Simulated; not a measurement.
# What CsYbCl3 (Pm-3m) distorts into, part 2 of 3

Aim: this structure of CsYbCl3 (Pm-3m) is to be tested for unstable modes, and one is followed downhill.

DFT PBEsol+U, scalar-relativistic, plane waves, PAW.

So far, highest frequency on the path or at a solved wavevector (cm⁻¹): step 2 (phonons on a q mesh) 276. Also lowest frequency on the path (cm⁻¹): step 2 -30.1.

### 5. Energy along the mode, all amplitudes (two of the runs are shown above)

An imaginary frequency means negative curvature, so the energy should fall and then rise again as anharmonic terms take over.

This step gave:

```yaml
depth_at_the_lowest_point_sampled: 0.988 meV/atom
largest_atomic_shift_at_that_point: 0.22 Å
```

Table of energy from the parent by largest atomic shift:

| largest atomic shift (Å) | energy from the parent (meV/atom) |
| --- | --- |
| 0.000 | 0 |
| 0.040 | -0.055 |
| 0.080 | -0.212 |
| 0.140 | -0.571 |
| 0.220 | -0.988 |
| 0.320 | -0.417 |
| 0.450 | 5.33 |

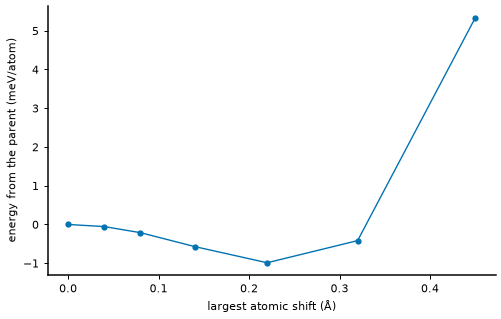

Energy from the parent against largest atomic shift.

Displacement at unit largest shift by atom:

| atom | x (Å) | y (Å) | z (Å) | size |
| --- | --- | --- | --- | --- |
| Cs1 | 0.000 | 0.000 | 0.000 | 0.000 |
| Cs2 | 0.000 | 0.000 | 0.000 | 0.000 |
| Yb3 | 0.000 | 0.000 | 0.000 | 0.000 |
| Yb4 | 0.000 | 0.000 | 0.000 | 0.000 |
| Cl5 | -0.707 | -0.707 | 0.000 | 1.000 |
| Cl6 | 0.707 | 0.707 | 0.000 | 1.000 |
| Cl7 | 0.707 | 0.000 | 0.707 | 1.000 |
| Cl8 | -0.707 | 0.000 | -0.707 | 1.000 |
| Cl9 | 0.000 | -0.707 | 0.707 | 1.000 |
| Cl10 | 0.000 | 0.707 | -0.707 | 1.000 |

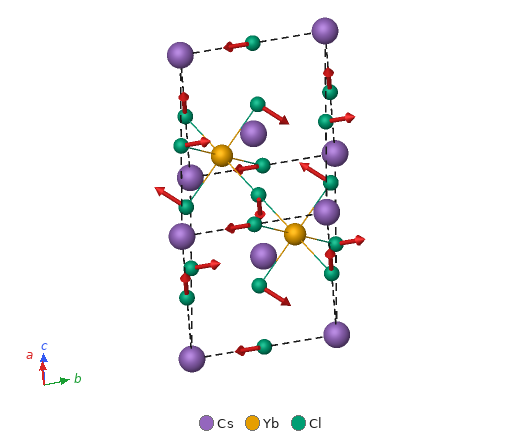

Displacement at unit largest shift as arrows, the longest 1.000 Å. Some periodic images of atoms are drawn too.

The lowest of the steps tried is at 0.22 Å, 0.988 meV/atom below the parent; the bottom of the well need not coincide with a step.

### 6. Relaxation from the frozen mode

Starting from the lowest point found, all atoms and the cell are let go, so that strain and other modes of the same symmetry can join in.

File input.yaml:

```yaml
crystal:
  lattice:
    - [5.3753260302, 5.3753260302, 0.0]
    - [5.3753260302, 0.0, 5.3753260302]
    - [5.3753260302, 0.0, -5.3753260302]
  atoms:
    - { symbol: Cs, position: [0.0, 0.5, 0.5] }
    - { symbol: Cs, position: [0.0, 0.0, 1.0] }
    - { symbol: Yb, position: [0.5, 0.25, 0.75] }
    - { symbol: Yb, position: [0.5, 0.75, 0.25] }
    - { symbol: Cl, position: [0.4710597104, 0.5, 0.5] }
    - { symbol: Cl, position: [0.5289402896, 0.0, 0.0] }
    - { symbol: Cl, position: [0.0, 0.0289402896, 0.5] }
    - { symbol: Cl, position: [0.0, 0.4710597104, 0.0] }
    - { symbol: Cl, position: [0.4710597104, 0.5289402896, 0.0] }
    - { symbol: Cl, position: [0.5289402896, -0.0289402896, 0.5] }
kpoints:
  mp_grid: { grid: [4, 4, 4] }
hamiltonian:
  xc: pbesol
  hubbard: { sites: [{ species: Yb, l: f, u_eff: 6.0 }] }
scf:
  occupations: { method: fixed }
output:
  forces: true
  stress: true
  eigenvalues: true
relax:
  adjacent_minimum: "off"
  f_tol: 0.002
  max_steps: 120
  cell: { stress_tol: 0.03 }
```

On the command line:

```
dft run input.yaml --threads 8 --pin off --max-ram 14336MiB --backend cpu --events-out ev --progress --plain --runs-dir out
```

Numbers of over 12 decimals in the logs are rounded to 6 here.

Output:

```text
[...]
Crystal: 10 atoms, lattice volume = 310.631 Å³
Basis set: ecut = 420 eV, 5985 PW (Γ), exchange–correlation on 108×108×108 points (8 copies of the dense FFT grid, shifted against one another)
Bands: 65, of which v1, the nominal top of the filled ones, is band 54 counted from 1 (53 counted from 0)
Symmetry: 12 space group operations
[...]
k-points: 13 of 64
[...]
SCF iter   1: F=—  HF=-44914.072961 eV  |F-HF|=—  |Δ(HF+E_count)|=         —  Δρ=4.06e-2  dr2=7.04e0  ethr=3.10e-3  ⟨swp⟩=7.2  Hψ=2861  notcnv=0  defer=76
[...]
SCF iter   9: F=-44911.286127 eV  HF=-44911.286127 eV  |F-HF|=6.78e-8  |Δ(HF+E_count)|=   9.34e-7  Δρ=3.87e-6  dr2=6.05e-8  ethr=9.26e-11  ⟨swp⟩=18.6  Hψ=7602  notcnv=0
SCF 1 converged in 9 iterations: F = -44911.286127 eV  dr2 = 6.05e-8
[...]
relax step   1: F+E_penalty+E_count = -44911.28612744 eV  Δ(F+E_penalty+E_count) = +0.000e0 eV  max|allowed force component| = 2.998e-3 eV/Å  Δτ_max = 0.0000 Å  P = -0.077 GPa  Ω = 310.631 Å³  (9 SCF iters, dr2 threshold 1.00e-7 eV, accepted)
Crystal: 10 atoms, lattice volume = 309.980 Å³
[...]
iter 1 solved again at ethr=1.02e-7 eV; its pass at ethr=3.10e-3 eV (dr2=1.10e-4 eV) is discarded
[...]
SCF iter   6: F=-44911.286975 eV  HF=-44911.286975 eV  |F-HF|=3.09e-9  |Δ(HF+E_count)|=   4.86e-8  Δρ=1.36e-6  dr2=8.47e-9  ethr=7.18e-11  ⟨swp⟩=14.9  Hψ=5923  notcnv=0
SCF 2 converged in 6 iterations: F = -44911.286975 eV  dr2 = 8.47e-9
relax step   2: F+E_penalty+E_count = -44911.28697470 eV  Δ(F+E_penalty+E_count) = -8.473e-4 eV  max|allowed force component| = 3.647e-3 eV/Å  Δτ_max = 0.0027 Å  P = -0.023 GPa  Ω = 309.980 Å³  energy of the carried Pulay correction = +8.502e-5 eV  (6 SCF iters, dr2 threshold 7.75e-8 eV, accepted)
Crystal: 10 atoms, lattice volume = 309.348 Å³
Basis set: ecut = 420 eV, 6015 PW (Γ), exchange–correlation on 108×108×108 points (8 copies of the dense FFT grid, shifted against one another)
[...]
SCF iter   7: F=-44911.287733 eV  HF=-44911.287733 eV  |F-HF|=3.93e-10  |Δ(HF+E_count)|=   1.34e-8  Δρ=4.97e-7  dr2=9.50e-10  ethr=1.58e-11  ⟨swp⟩=18.1  Hψ=6686  notcnv=0
SCF 3 converged in 7 iterations: F = -44911.287733 eV  dr2 = 9.50e-10
relax step   3: F+E_penalty+E_count = -44911.28773348 eV  Δ(F+E_penalty+E_count) = -7.588e-4 eV  max|allowed force component| = 3.534e-3 eV/Å  Δτ_max = 0.0120 Å  P = +0.023 GPa  Ω = 309.348 Å³  energy of the carried Pulay correction = +1.676e-4 eV  (7 SCF iters, dr2 threshold 1.71e-8 eV, accepted)
[...]
relax step   4: F+E_penalty+E_count = -44911.28807915 eV  Δ(F+E_penalty+E_count) = -3.457e-4 eV  max|allowed force component| = 9.790e-4 eV/Å  Δτ_max = 0.0175 Å  P = +0.003 GPa  Ω = 309.418 Å³  energy of the carried Pulay correction = +1.584e-4 eV  (8 SCF iters, dr2 threshold 7.80e-10 eV, accepted)
[...]
relax step   5: F+E_penalty+E_count = -44911.28811250 eV  Δ(F+E_penalty+E_count) = -3.335e-5 eV  max|allowed force component| = 1.698e-4 eV/Å  Δτ_max = 0.0076 Å  P = -0.001 GPa  Ω = 309.401 Å³  energy of the carried Pulay correction = +1.608e-4 eV  (9 SCF iters, accepted)
[...]
SCF iter   1: F=—  HF=-44911.288080 eV  |F-HF|=—  |Δ(HF+E_count)|=         —  Δρ=6.94e-6  dr2=2.29e-8  ethr=4.26e-7  ⟨swp⟩=3.7  Hψ=5291  notcnv=0  defer=115
eigensolver tolerance schedule: the retry pair's looser diagonalisation over-reported the residual by 20090.35 of it (diagonalisation noise at an unbounded share of the residual, at the tolerance the schedule requests for it); recorded, not acted on — ethr = c·dr2/N_el stays at c = 1.0e-1
[...]
SCF iter   2: F=—  HF=-44911.287955 eV  |F-HF|=—  |Δ(HF+E_count)|=   1.25e-4  Δρ=4.32e-6  dr2=2.16e-8  ethr=2.12e-11  ⟨swp⟩=4.0  Hψ=2692  notcnv=0  defer=110
[...]
SCF iter   6: F=-44911.287956 eV  HF=-44911.287956 eV  |F-HF|=5.82e-11  |Δ(HF+E_count)|=  2.91e-10  Δρ=5.80e-8  dr2=8.22e-12  ethr=1.00e-12  ⟨swp⟩=20.5  Hψ=6647  notcnv=0
SCF 6 converged in 6 iterations: F = -44911.287956 eV  dr2 = 8.22e-12
relax step   6: F+E_penalty+E_count = -44911.28795588 eV  Δ(F+E_penalty+E_count) = +1.566e-4 eV  max|allowed force component| = 1.707e-4 eV/Å  Δτ_max = 0.0000 Å  P = -0.002 GPa  Ω = 309.401 Å³  stress off target by 2.22e-3 GPa  SCF on the basis re-selected at this cell (its energy is not comparable with the rows above)  (6 SCF iters)
basis re-selected at this cell: Δ(F+E_penalty+E_count) = +1.566e-4 eV, ΔP = -0.000 GPa vs the last step (what re-selecting the basis moved, of the pressure what is left beyond the Pulay correction that the steps carried, after the strain that the cell walked since its last selection, with what the two solves' SCF thresholds leave and, on support functions, any second-order correction that the steps lacked; it is no m [...]
SCF converged after 6 iterations
Free energy (F): -44911.287956 eV
[...]
Internal energy: -44911.287956 eV  (E = F + TS)
E sigma→0 (E₀):  -44911.287956 eV
Fermi energy:    5.235362 eV
[...]
--- Forces (eV/Å), atoms counted from 1 ---
  atom   1  Cs    -0.00000000     0.00000000    -0.00000000
  atom   2  Cs     0.00000000    -0.00000000     0.00000000
  atom   3  Yb    -0.00000000    -0.00000000    -0.00000000
  atom   4  Yb     0.00000000     0.00000000     0.00000000
  atom   5  Cl     0.00017066     0.00017066     0.00000000
  atom   6  Cl    -0.00017066    -0.00017066     0.00000000
  atom   7  Cl    -0.00017066    -0.00000000    -0.00017066
  atom   8  Cl     0.00017066     0.00000000     0.00017066
  atom   9  Cl    -0.00000000     0.00017066    -0.00017066
  atom  10  Cl     0.00000000    -0.00017066     0.00017066
  max |Σ_I F_I| component: 1.27e-18 eV/Å
--- Stress (GPa, compression-positive) ---
       -0.001676       0.000270       0.000270
        0.000270      -0.001676      -0.000270
        0.000270      -0.000270      -0.001676
  P = ⅓ Tr σ = -0.0017 GPa (-0.017 kbar)
--- Band table (eV; the first three rows and the last of 13) ---
  k-point 0: bands = [... 50 lower, 5.0803, 5.2247, 5.2247, 5.2354, 8.3524, 8.8779, 8.8779, 8.8824, ... 7 higher]
  k-point 1: bands = [... 50 lower, 5.0688, 5.1549, 5.1761, 5.1761, 8.9230, 9.2174, 9.2174, 9.3322, ... 7 higher]
  k-point 2: bands = [... 50 lower, 5.0856, 5.0856, 5.0856, 5.0856, 9.7257, 9.7257, 9.9155, 9.9155, ... 7 higher]
  k-point 12: bands = [... 50 lower, 5.1101, 5.1101, 5.1260, 5.1260, 9.7716, 9.7716, 10.2968, 10.2968, ... 7 higher]
Occupation matrices written to <dir>
--- Relaxed structure (5 steps of the walk, 5 accepted, 1 SCFs on fresh bases) ---
  F+E_penalty+E_count = -44911.28795588 eV   max|allowed force component| = 1.707e-4 eV/Å   (the final SCF, on the basis selected at the relaxed cell)
  cell:  # Å, volume = 309.4005 Å³
    - [5.386840, 5.386840, 0.0]
    - [5.386840, 0.0, 5.386840]
    - [5.349730, 0.037110, -5.349730]
  atoms:
    - { symbol: Cs, position: [-1.3044307387716225e-19, 0.5, 0.500000] }
    - { symbol: Cs, position: [0.0, 5.551115123125783e-17, 1.000000] }
    - { symbol: Yb, position: [0.5, 0.25, 0.750000] }
    - { symbol: Yb, position: [0.5, 0.75, 0.250000] }
    - { symbol: Cl, position: [0.465815, 0.500000, 0.5] }
    - { symbol: Cl, position: [0.534185, -2.268048515311062e-19, 2.2997342009513222e-19] }
    - { symbol: Cl, position: [0.0, 0.034185, 0.5] }
    - { symbol: Cl, position: [2.168404344971009e-19, 0.465815, 0.0] }
    - { symbol: Cl, position: [0.465815, 0.534185, 1.1102230246251565e-16] }
    - { symbol: Cl, position: [0.534185, -0.034185, 0.500000] }
```

Run time: 14 s. Hardware: 8 threads of Intel Xeon Platinum 8559C (Emerald Rapids), shared host; peak memory 1.5 GiB; 99 s of CPU time.

Relaxation path:

| step | energy less that of the first step (eV) | largest force component (eV/Å) | pressure (GPa) | volume (Å³) |
| --- | --- | --- | --- | --- |
| 1 | 0.0000 | 0.0030 | -0.08 | 310.63 |
| 2 | -0.0008 | 0.0036 | -0.02 | 309.98 |
| 3 | -0.0016 | 0.0035 | 0.02 | 309.35 |
| 4 | -0.0020 | 0.0010 | 0.00 | 309.42 |
| 5 | -0.0020 | 0.0002 | 0.00 | 309.40 |
| 6* | -0.0018 | 0.0002 | 0.00 | 309.40 |

Relaxation steps marked * repeat the geometry before them on a plane-wave basis chosen anew for their cell, so energy and pressure can jump there.

Forces are held to the 12 operations that the run works with; a distortion that breaks them can't arise in this run.

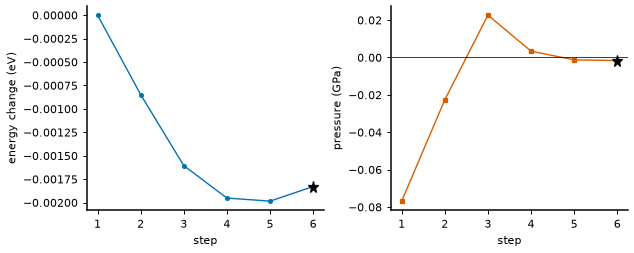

Energy and pressure along the relaxation. Stars mark steps on a basis chosen anew.

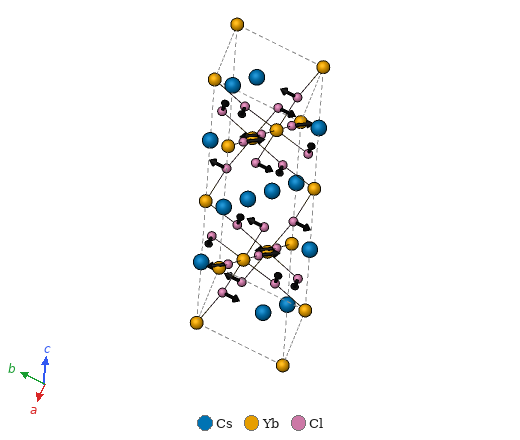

Displacements in the relaxation, exaggerated, measured against the changing cell; the longest in the cell stands for 0.04 Å. Bonds to atoms that aren't drawn are left out. Some periodic images of atoms are drawn too.

| conventional cell, symmetrised | before | after | change |
| --- | --- | --- | --- |
| a (Å) | 7.602 | 7.618 | +0.2 % |
| b (Å) | 7.602 | 7.618 | +0.2 % |
| c (Å) | 18.621 | 18.468 | -0.8 % |
| volume (Å³/atom) | 31.06 | 30.94 | -0.4 % |

The atoms that moved most (Å, as changes of fractional coordinates times the final cell):

| atom | dx | dy | dz | length |
| --- | --- | --- | --- | --- |
| Cl10 | 0.000 | 0.028 | -0.028 | 0.040 |
| Cl8 | -0.028 | 0.000 | -0.028 | 0.040 |
| Cl7 | 0.028 | 0.000 | 0.028 | 0.040 |
| Cl6 | 0.028 | 0.028 | 0.000 | 0.040 |
| Cl5 | -0.028 | -0.028 | 0.000 | 0.040 |
| Cl9 | 0.000 | -0.028 | 0.028 | 0.040 |

Final coordinates:

```cif
data_structure
_symmetry_space_group_name_H-M 'P 1'
_symmetry_Int_Tables_number 1
_cell_length_a 7.6181
_cell_length_b 7.6181
_cell_length_c 7.5658
_cell_angle_alpha 90.000
_cell_angle_beta 59.771
_cell_angle_gamma 60.000
_cell_volume 309.40
loop_
_atom_site_label
_atom_site_type_symbol
_atom_site_fract_x
_atom_site_fract_y
_atom_site_fract_z
_atom_site_occupancy
Cs1 Cs 0.00000 0.50000 0.50000 1
Cs2 Cs 0.00000 0.00000 0.00000 1
Yb3 Yb 0.50000 0.25000 0.75000 1
Yb4 Yb 0.50000 0.75000 0.25000 1
Cl5 Cl 0.46581 0.50000 0.50000 1
Cl6 Cl 0.53419 0.00000 0.00000 1
Cl7 Cl 0.00000 0.03419 0.50000 1
Cl8 Cl 0.00000 0.46581 0.00000 1
Cl9 Cl 0.46581 0.53419 0.00000 1
Cl10 Cl 0.53419 0.96581 0.50000 1
```

This step gave:

- pressure: -0.001676 GPa
- gap on the k-mesh: 3.117 eV
- volume per atom: 30.94 Å³

The distorted start has space group R-3c; the relaxation ends in R-3c.

### 7. The new phase in its own primitive cell

The relaxed structure is symmetrised, reduced to its primitive cell and relaxed tightly, as its phonons need.

File input.yaml:

```yaml
crystal:
  lattice:
    - [3.809070873, 2.1991680939, 6.1559104954]
    - [-3.809070873, 2.1991680939, 6.1559104954]
    - [0.0, -4.3983361878, 6.1559104954]
  atoms:
    - { symbol: Cs, position: [0.25, 0.25, 0.25] }
    - { symbol: Cs, position: [0.75, 0.75, 0.75] }
    - { symbol: Yb, position: [0.5, 0.5, 0.5] }
    - { symbol: Yb, position: [0.0, 0.0, 0.0] }
    - { symbol: Cl, position: [0.7158149616, 0.25, 0.7841850384] }
    - { symbol: Cl, position: [0.2841850384, 0.75, 0.2158149616] }
    - { symbol: Cl, position: [0.7841850384, 0.7158149616, 0.25] }
    - { symbol: Cl, position: [0.2158149616, 0.2841850384, 0.75] }
    - { symbol: Cl, position: [0.75, 0.2158149616, 0.2841850384] }
    - { symbol: Cl, position: [0.25, 0.7841850384, 0.7158149616] }
kpoints:
  mp_grid: { grid: [3, 3, 3] }
hamiltonian:
  xc: pbesol
  hubbard: { sites: [{ species: Yb, l: f, u_eff: 6.0 }] }
scf:
  occupations: { method: fixed }
output:
  forces: true
  stress: true
  eigenvalues: true
relax:
  adjacent_minimum: "off"
  f_tol: 0.001
  max_steps: 60
  cell: { stress_tol: 0.01 }
```

Output:

```text
[...]
Crystal: 10 atoms, lattice volume = 309.401 Å³
Basis set: ecut = 420 eV, 6021 PW (Γ), exchange–correlation on 108×108×108 points (8 copies of the dense FFT grid, shifted against one another)
Bands: 65, of which v1, the nominal top of the filled ones, is band 54 counted from 1 (53 counted from 0)
Symmetry: 12 space group operations
[...]
k-points: 6 of 27
[...]
- { symbol: Yb, position: [0.500000, 0.500000, 0.500000] }
    - { symbol: Yb, position: [0.0, 0.0, 0.0] }
    - { symbol: Cl, position: [0.715815, 0.250000, 0.784185] }
    - { symbol: Cl, position: [0.284185, 0.750000, 0.215815] }
    - { symbol: Cl, position: [0.784185, 0.715815, 0.250000] }
    - { symbol: Cl, position: [0.215815, 0.284185, 0.750000] }
    - { symbol: Cl, position: [0.750000, 0.215815, 0.284185] }
    - { symbol: Cl, position: [0.250000, 0.784185, 0.715815] }
[key lines of the parts left out:]
SCF converged after 8 iterations
Free energy (F): -44911.287377 eV
Fermi energy:    5.235511 eV
P = ⅓ Tr σ = 0.0001 GPa (0.001 kbar)
```

Elapsed: 3.3 s, on 8 threads; peak memory 1.1 GiB.

Little changed from the start: no atom moved by 0.005 Å and no cell edge by 0.1 %.

This step gave:

* pressure: 6.63e-5 GPa
* direct gap on mesh: 3.117 eV

The largest force component left is 0.10 meV/Å and the pressure is 0.000 GPa, within the tolerances set. The cell now holds 30.94 Å³/atom.

(Continued in part 3 of 3.)

[Logs are printed without paths, hosts, clocks, repeated set-up lines and the standing remarks that a program may print on its own settings, such as how far it seeks lower states.]

[Hosts, paths, dates, database ids (printed as entryN), source tags and the programs' standing remarks are cut or masked in the printed files.]
